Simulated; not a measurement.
**LiB (Imma): phonons and vibrational spectra**

How does LiB (Imma) vibrate, and is this structure a minimum?

Calculated with an electronic-structure code; DFT PBEsol, scalar-relativistic, plane waves, PAW; PAW set soft_1.

### Step 1. Set-up

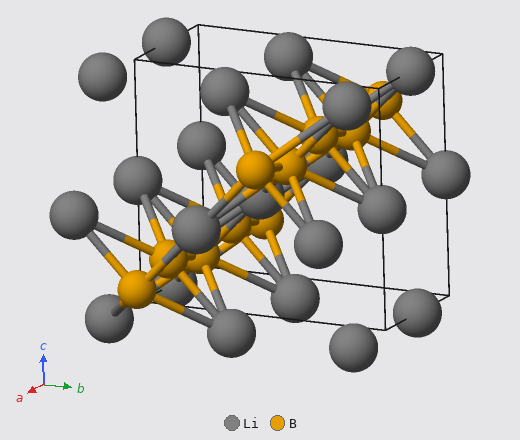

The starting structure, seen slightly off an axis (lithium grey, boron orange). 2×1×1 cells are drawn. This picture shows the conventional cell, with its axes. Bonds to atoms that aren't drawn are left out. Some periodic images of atoms are drawn too.

### Step 2. Relaxation, k-mesh 12×12×12, smearing width 0.02 eV

The cell and atoms are relaxed, since residual forces and stress would shift the frequencies.

input.yaml

```yaml
crystal:
  lattice:
    - [-1.539675, 3.111973, 2.832421]
    - [1.539675, -3.111973, 2.832421]
    - [1.539675, 3.111973, -2.832421]
  atoms:
    - { symbol: Li, position: [0.5, 0.5, 0.0] }
    - { symbol: Li, position: [0.0, 0.5, 0.5] }
    - { symbol: B, position: [0.527097, 0.777097, 0.75] }
    - { symbol: B, position: [0.472903, 0.222903, 0.25] }
kpoints:
  mp_grid: { grid: [12, 12, 12] }
hamiltonian:
  xc: pbesol
  pseudopotentials: { kind: paw, paw: { folder: soft_1 }, xc_functional: pbe }
scf:
  occupations: { method: gaussian, width: 0.02 }
output:
  forces: true
  stress: true
  eigenvalues: true
  write_density: true
  write_potential: true
  elf: true
  volumetric_format: npy
relax:
  adjacent_minimum: "off"
  f_tol: 0.005
  max_steps: 80
  cell: { stress_tol: 0.05 }
```

On the command line:

```console
$ dft run input.yaml --threads 4 --pin off --max-ram 10240MiB --backend cpu --events-out ev --progress --plain --runs-dir out
```

Numbers of over 12 decimals in the logs are rounded to 6 here.

Output:

```text
Engine: dft, aarch64-unknown-linux-gnu
Pseudopotentials: kind: paw
Pseudopotential: Li, paw, valence charge 3, recommended cutoff 420 eV (normal), soft_1/Li.paw
Pseudopotential: B, paw, valence charge 3, recommended cutoff 420 eV (normal), soft_1/B.paw
Functional definition: PBEsol
  exchange = pbesol_x
  correlation = pbesol_c
Crystal: 4 atoms, lattice volume = 54.285 Å³
Basis set: ecut = 420 eV, 1087 PW (Γ), exchange–correlation on 60×60×60 points (8 copies of the dense FFT grid, shifted against one another)
Bands: 10, of which v1, the nominal top of the filled ones, is band 6 counted from 1 (5 counted from 0)
Symmetry: 8 space group operations
Space group: Imma (ITA 74), of the structure as read, at distance tolerance 3.8e-5 Å
k-points: 280 of 1728
Non-local potential: Li, projectors of the file, l = 0: 3, l = 1: 2, l = 2: 1
Non-local potential: B, projectors of the file, l = 0: 2, l = 1: 2, l = 2: 1
PAW form: soft (Blöchl's): semilocal exchange-correlation on the pseudo side does not see the compensation charge
PAW frozen core: B, regenerated for the run's functional, and the local potential with it (the file was generated under x = pbe(κ = 0.804, μ = 0.219515), c = pbe(β = 0.066725))
PAW one-centre angular grid: Li, 110 points (default); XC on 64 Gauss nodes
PAW one-centre angular grid: B, 110 points (default); XC on 64 Gauss nodes
Initial density: superposition of atomic densities (chi_scale 0.1, normalization cell, long waves kept (reshape's long-wave potential 0.01 eV rms))
Initial wavefunctions: pseudopotential atomic-orbital guess
Functional: x = pbesol(κ = 0.804, μ = 0.123457), c = pbesol(β = 0.046)
SCF iter   1: F=—  HF=-713.432224 eV  |F-HF|=—  |Δ(HF+E_count)|=         —  Δρ=6.72e-2  dr2=5.13e0  ethr=3.10e-3  ⟨swp⟩=5.9  Hψ=17953  notcnv=0
preconditioner: auto → none  [insulator: Δε(μ)=0.707 eV  Ē_g=9.969 eV  σ=0.020 eV  W_gap=1.00  n_scr=6 (ndim 8)  ℏωp=14.3 eV  f_vac=0.000  D(μ)=0.00/eV (n_scr^D=0)  ε∞_Penn≈3.0]
SCF iter   2: F=—  HF=-711.625391 eV  |F-HF|=—  |Δ(HF+E_count)|=    1.81e0  Δρ=2.00e-2  dr2=3.00e-1  ethr=3.10e-3  ⟨swp⟩=3.0  Hψ=8073  notcnv=0
SCF iter   3: F=—  HF=-711.547270 eV  |F-HF|=—  |Δ(HF+E_count)|=   7.81e-2  Δρ=4.76e-3  dr2=7.05e-3  ethr=2.50e-3  ⟨swp⟩=2.3  Hψ=6218  notcnv=0
SCF iter   4: F=—  HF=-711.549315 eV  |F-HF|=—  |Δ(HF+E_count)|=   2.05e-3  Δρ=3.80e-4  dr2=2.55e-4  ethr=5.87e-5  ⟨swp⟩=2.7  Hψ=4921  notcnv=0
SCF iter   5: F=—  HF=-711.549293 eV  |F-HF|=—  |Δ(HF+E_count)|=   2.25e-5  Δρ=1.41e-4  dr2=2.48e-5  ethr=2.12e-6  ⟨swp⟩=2.1  Hψ=3748  notcnv=0
SCF iter   6: F=—  HF=-711.549278 eV  |F-HF|=—  |Δ(HF+E_count)|=   1.47e-5  Δρ=1.19e-5  dr2=1.12e-7  ethr=2.07e-7  ⟨swp⟩=2.0  Hψ=3442  notcnv=0
SCF iter   7: F=-711.549278 eV  HF=-711.549278 eV  |F-HF|=4.76e-9  |Δ(HF+E_count)|=   1.42e-8  Δρ=2.65e-6  dr2=8.30e-9  ethr=8.33e-10  ⟨swp⟩=8.7  Hψ=18680  notcnv=0
SCF 1 converged in 7 iterations: F = -711.549278 eV  dr2 = 8.30e-9
  greatest PAW one-centre occupation: 1.000 electrons in one spin orbital (limit 2), on the Li atom at site 1 (counted from 0), in its partial waves of l = 0
relax step   1: F+E_penalty+E_count = -711.54927824 eV  Δ(F+E_penalty+E_count) = +0.000e0 eV  max|allowed force component| = 5.399e-2 eV/Å  Δτ_max = 0.0000 Å  P = -0.919 GPa  Ω = 54.285 Å³  (7 SCF iters, dr2 threshold 1.00e-7 eV, accepted)
Crystal: 4 atoms, lattice volume = 53.545 Å³
Basis set: ecut = 420 eV, 1071 PW (Γ), exchange–correlation on 60×60×60 points (8 copies of the dense FFT grid, shifted against one another)
Initial density: handed on by an earlier stage of this run
Initial wavefunctions: those handed on with the density
iter 1 solved again at ethr=1.51e-5 eV; its pass at ethr=3.10e-3 eV (dr2=1.81e-3 eV) is discarded
SCF iter   1: F=—  HF=-711.553566 eV  |F-HF|=—  |Δ(HF+E_count)|=         —  Δρ=1.10e-3  dr2=1.71e-3  ethr=1.51e-5  ⟨swp⟩=1.0  Hψ=20108  notcnv=0
preconditioner: auto → none  [insulator: Δε(μ)=0.060 eV  Ē_g=8.828 eV  σ=0.020 eV  W_gap=0.95  n_scr=6 (ndim 8)  ℏωp=14.4 eV  f_vac=0.000  D(μ)=0.02/eV (n_scr^D=0)  ε∞_Penn≈3.6]
SCF iter   2: F=—  HF=-711.553031 eV  |F-HF|=—  |Δ(HF+E_count)|=   5.35e-4  Δρ=2.52e-4  dr2=3.92e-5  ethr=1.43e-5  ⟨swp⟩=2.2  Hψ=4915  notcnv=0
SCF iter   3: F=—  HF=-711.553008 eV  |F-HF|=—  |Δ(HF+E_count)|=   2.32e-5  Δρ=1.05e-4  dr2=4.53e-6  ethr=3.26e-7  ⟨swp⟩=2.2  Hψ=3744  notcnv=0
SCF iter   4: F=-711.553010 eV  HF=-711.553010 eV  |F-HF|=7.01e-8  |Δ(HF+E_count)|=   2.15e-6  Δρ=1.28e-5  dr2=6.71e-8  ethr=3.33e-9  ⟨swp⟩=7.2  Hψ=18352  notcnv=0
SCF 2 converged in 4 iterations: F = -711.553010 eV  dr2 = 6.71e-8
relax step   2: F+E_penalty+E_count = -711.55300978 eV  Δ(F+E_penalty+E_count) = -3.732e-3 eV  max|allowed force component| = 9.597e-3 eV/Å  Δτ_max = 0.0008 Å  P = -0.435 GPa  Ω = 53.545 Å³  energy of the carried Pulay correction = +2.438e-4 eV  (4 SCF iters, dr2 threshold 4.00e-7 eV, accepted)
Crystal: 4 atoms, lattice volume = 52.949 Å³
Basis set: ecut = 420 eV, 1059 PW (Γ), exchange–correlation on 60×60×60 points (8 copies of the dense FFT grid, shifted against one another)
iter 1 solved again at ethr=1.16e-5 eV; its pass at ethr=3.10e-3 eV (dr2=1.39e-3 eV) is discarded
SCF iter   1: F=—  HF=-711.554487 eV  |F-HF|=—  |Δ(HF+E_count)|=         —  Δρ=9.95e-4  dr2=1.34e-3  ethr=1.16e-5  ⟨swp⟩=1.0  Hψ=19962  notcnv=0
preconditioner: auto → none  [insulator: Δε(μ)=0.048 eV  Ē_g=8.869 eV  σ=0.020 eV  W_gap=0.86  n_scr=6 (ndim 8)  ℏωp=14.4 eV  f_vac=0.000  D(μ)=0.05/eV (n_scr^D=0)  ε∞_Penn≈3.6]
SCF iter   2: F=—  HF=-711.554063 eV  |F-HF|=—  |Δ(HF+E_count)|=   4.24e-4  Δρ=2.09e-4  dr2=2.88e-5  ethr=1.12e-5  ⟨swp⟩=2.1  Hψ=4868  notcnv=0
SCF iter   3: F=—  HF=-711.554041 eV  |F-HF|=—  |Δ(HF+E_count)|=   2.18e-5  Δρ=8.77e-5  dr2=2.97e-6  ethr=2.40e-7  ⟨swp⟩=2.1  Hψ=3717  notcnv=0
SCF iter   4: F=-711.554043 eV  HF=-711.554043 eV  |F-HF|=3.46e-8  |Δ(HF+E_count)|=   1.77e-6  Δρ=8.70e-6  dr2=3.28e-8  ethr=3.33e-9  ⟨swp⟩=9.9  Hψ=19540  notcnv=0
SCF 3 converged in 4 iterations: F = -711.554043 eV  dr2 = 3.28e-8
relax step   3: F+E_penalty+E_count = -711.55404297 eV  Δ(F+E_penalty+E_count) = -1.033e-3 eV  max|allowed force component| = 1.395e-2 eV/Å  Δτ_max = 0.0018 Å  P = +0.045 GPa  Ω = 52.949 Å³  energy of the carried Pulay correction = +4.424e-4 eV  (4 SCF iters, dr2 threshold 4.00e-7 eV, accepted)
[...]
relax step   4: F+E_penalty+E_count = -711.55405666 eV  Δ(F+E_penalty+E_count) = -1.370e-5 eV  max|allowed force component| = 7.678e-3 eV/Å  Δτ_max = 0.0004 Å  P = +0.015 GPa  Ω = 52.959 Å³  energy of the carried Pulay correction = +4.389e-4 eV  (4 SCF iters, dr2 threshold 1.88e-8 eV, accepted)
[...]
relax step   5: F+E_penalty+E_count = -711.55406457 eV  Δ(F+E_penalty+E_count) = -7.907e-6 eV  max|allowed force component| = 1.674e-3 eV/Å  Δτ_max = 0.0006 Å  P = -0.000 GPa  Ω = 52.964 Å³  energy of the carried Pulay correction = +4.373e-4 eV  (4 SCF iters, dr2 threshold 3.68e-9 eV, accepted)
Initial wavefunctions: pseudopotential atomic-orbital guess (no wavefunctions were taken with the density)
iter 1 solved again at ethr=9.72e-8 eV; its pass at ethr=3.10e-3 eV (dr2=1.17e-5 eV) is discarded
SCF iter   1: F=—  HF=-711.553715 eV  |F-HF|=—  |Δ(HF+E_count)|=         —  Δρ=2.82e-5  dr2=4.50e-8  ethr=9.72e-8  ⟨swp⟩=3.2  Hψ=26116  notcnv=0
preconditioner: auto → none  [insulator: Δε(μ)=0.172 eV  Ē_g=8.849 eV  σ=0.020 eV  W_gap=0.56  n_scr=6 (ndim 8)  ℏωp=14.4 eV  f_vac=0.000  D(μ)=0.13/eV (n_scr^D=0)  ε∞_Penn≈3.7]
SCF iter   2: F=—  HF=-711.553698 eV  |F-HF|=—  |Δ(HF+E_count)|=   1.68e-5  Δρ=1.42e-5  dr2=1.12e-8  ethr=3.75e-10  ⟨swp⟩=2.0  Hψ=4468  notcnv=0
SCF iter   3: F=—  HF=-711.553698 eV  |F-HF|=—  |Δ(HF+E_count)|=   1.00e-7  Δρ=1.04e-6  dr2=9.60e-10  ethr=9.30e-11  ⟨swp⟩=2.0  Hψ=3894  notcnv=0
SCF iter   4: F=-711.553698 eV  HF=-711.553698 eV  |F-HF|=1.18e-11  |Δ(HF+E_count)|=  6.00e-11  Δρ=1.92e-7  dr2=7.19e-12  ethr=1.00e-12  ⟨swp⟩=4.7  Hψ=13531  notcnv=0
SCF 6 converged in 4 iterations: F = -711.553698 eV  dr2 = 7.19e-12
relax step   6: F+E_penalty+E_count = -711.55369826 eV  Δ(F+E_penalty+E_count) = +3.663e-4 eV  max|allowed force component| = 1.602e-3 eV/Å  Δτ_max = 0.0000 Å  P = -0.012 GPa  Ω = 52.964 Å³  stress off target by 2.46e-2 GPa  SCF on the basis re-selected at this cell (its energy is not comparable with the rows above)  (4 SCF iters)
basis re-selected at this cell: Δ(F+E_penalty+E_count) = +3.663e-4 eV, ΔP = -0.011 GPa vs the last step (what re-selecting the basis moved, of the pressure what is left beyond the Pulay correction that the steps carried, after the strain that the cell walked since its last selection, with what the two solves' SCF thresholds leave and, on support functions, any second-order correction that the steps lacked; it is no m [...]
SCF converged after 4 iterations
Free energy (F): -711.553698 eV
Harris-Foulkes:  -711.553698 eV  (|F-HF|=1.18e-11)
Internal energy: -711.553672 eV  (E = F + TS)
E sigma→0 (E₀):  -711.553685 eV
Entropy (-TS):   -0.000027 eV (-0.007 meV/atom)
Fermi energy:    2.723510 eV
--- Per-component energies (eV) ---
  E_band       = -182.435083
  E_kinetic    = 128.258623
  E_local      = -408.487747  (includes V_loc(G=0)·N_el)
  E_nonlocal   = -21.138842
  E_hartree    = 127.608639
  E_xc         = -81.240558
  E_vxc        = -97.764918  (∫ρ·V_xc dr)
  E_paw        = -195.627043  (= ΣΔE_a)
  E_vpaw       = -38.520004  (= ΣTr[D̂ρ^β])
  E_aug_tail   = 0.000526  (compensation charges beyond the density's cutoff)
  E_ewald      = -260.956692
  E_core_change = 0.029422  (= ΣΔE_core)
  E_smearing   = -0.000027  (= −TS)
  E_closure    = 0.000000  (closes the sum)
  Σ components = -711.553698   (vs F -711.553698, Δ=0.00e0)
--- Forces (eV/Å), atoms counted from 1 ---
  atom   1  Li     0.00000000     0.00000000     0.00000000
  atom   2  Li     0.00000000     0.00000000     0.00000000
  atom   3  B      0.00000000     0.00000000    -0.00160191
  atom   4  B      0.00000000     0.00000000     0.00160191
  max |Σ_I F_I| component: 2.17e-19 eV/Å
--- Stress (GPa, compression-positive) ---
        0.002683       0.000000       0.000000
        0.000000      -0.024602       0.000000
        0.000000       0.000000      -0.012586
  P = ⅓ Tr σ = -0.0115 GPa (-0.115 kbar)
--- Band table (eV; the first three rows and the last of 280) ---
  k-point 0: bands = ["-42.2760", "-42.2597", "-6.9660", "-0.1269", "-0.0707", "0.0483", "3.8854", "7.8958", "9.7277", "10.1503"]
  k-point 1: bands = ["-42.2753", "-42.2595", "-6.8906", "-0.3232", "-0.0520", "0.1780", "3.9984", "7.6718", "9.5299", "10.4353"]
  k-point 2: bands = ["-42.2732", "-42.2592", "-6.6652", "-0.9057", "0.1737", "0.4498", "4.3136", "7.0472", "8.7502", "9.6041"]
  k-point 279: bands = ["-42.2681", "-42.2672", "-6.7550", "-0.6704", "-0.4361", "-0.1065", "2.7215", "9.3469", "10.9571", "11.5415"]
--- Relaxed structure (5 steps of the walk, 5 accepted, 1 SCFs on fresh bases) ---
  F+E_penalty+E_count = -711.55369826 eV   max|allowed force component| = 1.602e-3 eV/Å   (the final SCF, on the basis selected at the relaxed cell)
  cell:  # Å, volume = 52.9644 Å³
    - [-1.535666, 3.059008, 2.818686]
    - [1.535666, -3.059008, 2.818686]
    - [1.535666, 3.059008, -2.818686]
  atoms:
    - { symbol: Li, position: [0.5, 0.5, 3.8153589682116964e-19] }
    - { symbol: Li, position: [1.177791774395525e-19, 0.5, 0.5] }
    - { symbol: B, position: [0.527728, 0.777728, 0.75] }
    - { symbol: B, position: [0.472272, 0.222272, 0.25] }
```

Elapsed: 16 s, on 4 threads of Arm Neoverse V1, shared host; peak memory 0.48 GiB; 61 s of CPU time.

The steps of the relaxation:

```tsv
step	energy less that of the first step (eV)	largest force component (eV/Å)	pressure (GPa)	volume (Å³)
1	0.0000	0.0540	-0.92	54.29
2	-0.0037	0.0096	-0.44	53.54
3	-0.0048	0.0140	0.04	52.95
4	-0.0048	0.0077	0.02	52.96
5	-0.0048	0.0017	0.00	52.96
6*	-0.0044	0.0016	-0.01	52.96
```

Relaxation steps marked * repeat the geometry before them on a plane-wave basis chosen anew for their cell, so energy and pressure can jump there.

Forces are held to the 8 operations that the run works with; a distortion that breaks them can't arise in this run.

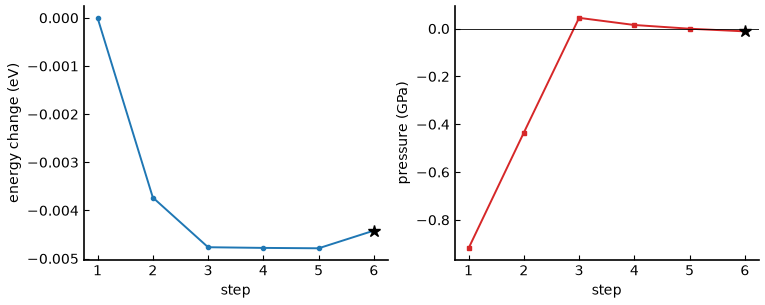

Energy and pressure along the relaxation. Stars mark steps on a basis chosen anew.

```tsv
conventional cell, symmetrised	before	after	change
a (Å)	3.079	3.071	-0.3 %
b (Å)	6.224	6.118	-1.7 %
c (Å)	5.665	5.637	-0.5 %
volume (Å³/atom)	13.57	13.24	-2.4 %
```

Final coordinates:

```cif
data_structure
_symmetry_space_group_name_H-M 'P 1'
_symmetry_Int_Tables_number 1
_cell_length_a 4.4340
_cell_length_b 4.4340
_cell_length_c 4.4340
_cell_angle_alpha 139.473
_cell_angle_beta 92.757
_cell_angle_gamma 101.057
_cell_volume 52.96
loop_
_atom_site_label
_atom_site_type_symbol
_atom_site_fract_x
_atom_site_fract_y
_atom_site_fract_z
_atom_site_occupancy
Li1 Li 0.50000 0.50000 0.00000 1
Li2 Li 0.00000 0.50000 0.50000 1
B3 B 0.52773 0.77773 0.75000 1
B4 B 0.47227 0.22227 0.25000 1
```

This step gave:

```
pressure          : -0.01150 GPa
volume per atom   : 13.24 Å³
gap on the k-mesh : 0 eV
```

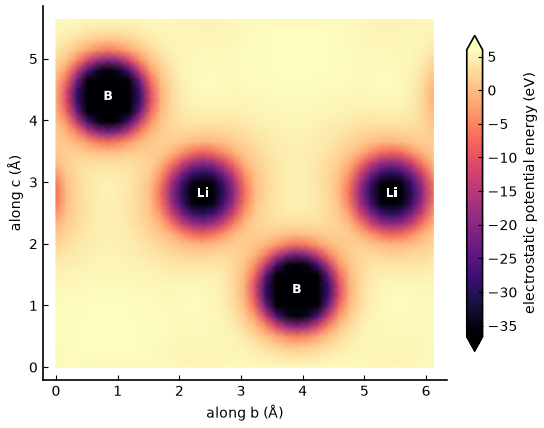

Electrostatic potential energy in the bc plane of the conventional cell at fractional x = 0.000, with atoms of Li and B within 0.2 Å of it. With pseudopotentials it is smooth inside the atoms' cores, unlike the true potential. The map starts off the cell's origin, so that atoms lie inside it.

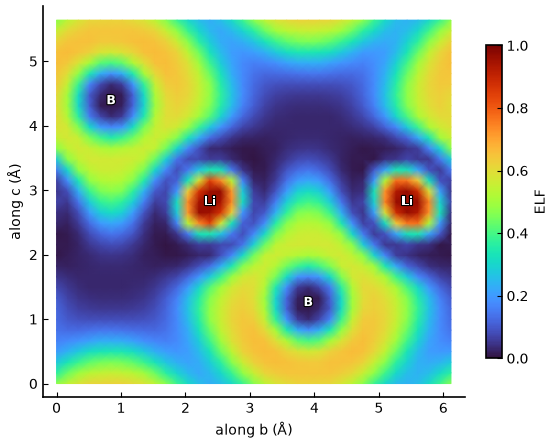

ELF in the bc plane of the conventional cell at fractional x = 0.000, with atoms of Li and B within 0.2 Å of it. It is the smooth field of the valence electrons, not physical close to the nuclei. The map starts off the cell's origin, so that atoms lie inside it.

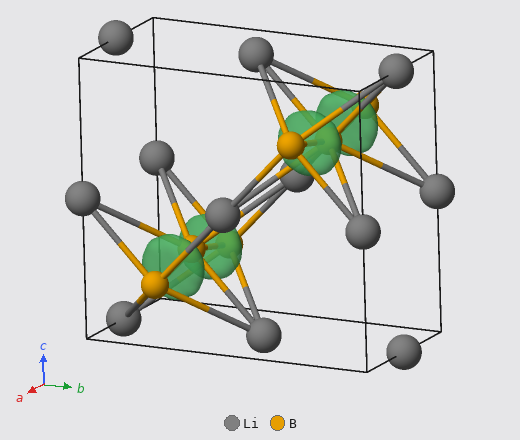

Surface of ELF = 0.85. Bonds to atoms that aren't drawn are left out.

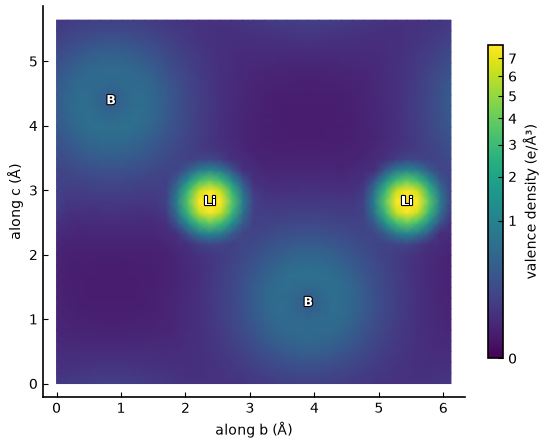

Valence density in the bc plane of the conventional cell at fractional x = 0.000, with atoms of Li and B within 0.2 Å of it. It is the smooth field of the valence electrons, not physical close to the nuclei. The map starts off the cell's origin, so that atoms lie inside it. The colour scale is stretched toward low values.

In this step the volume went from 13.57 to 13.24 Å³/atom.

### Step 3. Bringing the structure to rest, k-mesh 16×16×16, smearing width 0.1 eV

The relaxation is repeated from its end, on the mesh and smearing that suit the cell and gap now reached.

input.yaml, the sections that differ from step 2:

```yaml
crystal:
  lattice:
    - [-1.5356663795, 3.0590084719, 2.81868565]
    - [1.5356663795, -3.0590084719, 2.81868565]
    - [1.5356663795, 3.0590084719, -2.81868565]
  atoms:
    - { symbol: Li, position: [0.5, 0.5, 0.0] }
    - { symbol: Li, position: [0.0, 0.5, 0.5] }
    - { symbol: B, position: [0.5277283666, 0.7777283666, 0.75] }
    - { symbol: B, position: [0.4722716334, 0.2222716334, 0.25] }
kpoints:
  mp_grid: { grid: [16, 16, 16] }
scf:
  occupations: { method: gaussian, width: 0.1 }
# hamiltonian, output, relax: as in step 2
```

Output:

```text
[...]
Crystal: 4 atoms, lattice volume = 52.964 Å³
Basis set: ecut = 420 eV, 1059 PW (Γ), exchange–correlation on 60×60×60 points (8 copies of the dense FFT grid, shifted against one another)
Bands: 10, of which v1, the nominal top of the filled ones, is band 6 counted from 1 (5 counted from 0)
Symmetry: 8 space group operations
[...]
k-points: 621 of 4096
[...]
--- Relaxed structure (3 steps of the walk, 3 accepted, 1 SCFs on fresh bases) ---
[...]
cell:  # Å, volume = 52.7499 Å³
    - [-1.535203, 3.051114, 2.815380]
    - [1.535203, -3.051114, 2.815380]
    - [1.535203, 3.051114, -2.815380]
  atoms:
    - { symbol: Li, position: [0.500000, 0.500000, 0] }
    - { symbol: Li, position: [0, 0.5, 0.5] }
    - { symbol: B, position: [0.528314, 0.778314, 0.75] }
    - { symbol: B, position: [0.471686, 0.221686, 0.250000] }
[key lines of the parts left out:]
SCF converged after 3 iterations
Free energy (F): -711.552419 eV
Fermi energy:    2.861463 eV
P = ⅓ Tr σ = 0.0115 GPa (0.115 kbar)
```

Elapsed: 23 s, on 4 threads; peak memory 0.66 GiB.

The steps of the relaxation:

```tsv
step	energy less that of the first step (eV)	largest force component (eV/Å)	pressure (GPa)	volume (Å³)
1	0.0000	0.0254	-0.05	52.96
2	-0.0001	0.0188	-0.03	52.87
3	-0.0002	0.0010	0.01	52.75
4*	-0.0002	0.0010	0.01	52.75
```

Relaxation steps marked * repeat the geometry before them on a plane-wave basis chosen anew for their cell, so energy and pressure can jump there.

Forces are held to the 8 operations that the run works with; a distortion that breaks them can't arise in this run.

```tsv
conventional cell, symmetrised	before	after	change
a (Å)	3.071	3.070	-0.0 %
b (Å)	6.118	6.102	-0.3 %
c (Å)	5.637	5.631	-0.1 %
volume (Å³/atom)	13.24	13.19	-0.4 %
```

Final coordinates:

```xyz
4
Lattice="-1.5352 3.0511 2.8154 1.5352 -3.0511 2.8154 1.5352 3.0511 -2.8154" Properties=species:S:1:pos:R:3 pbc="T T T"
Li    0.0000    0.0000    2.8154
Li    1.5352    0.0000    0.0000
B     1.5352    1.5256    1.5671
B     0.0000    1.5256    1.2483
```

Numbers from this step:

```yaml
pressure: 0.01153 GPa
volume_per_atom: 13.19 Å³
```

In this step the volume went from 13.24 to 13.19 Å³/atom.

[end of part 1 of 2]

[Logs are printed without paths, hosts, clocks, repeated set-up lines and the standing remarks that a program may print on its own settings, such as how far it seeks lower states.]

[Hosts, paths, dates, database ids (printed as entryN), source tags and the programs' standing remarks are cut or masked in the printed files.]
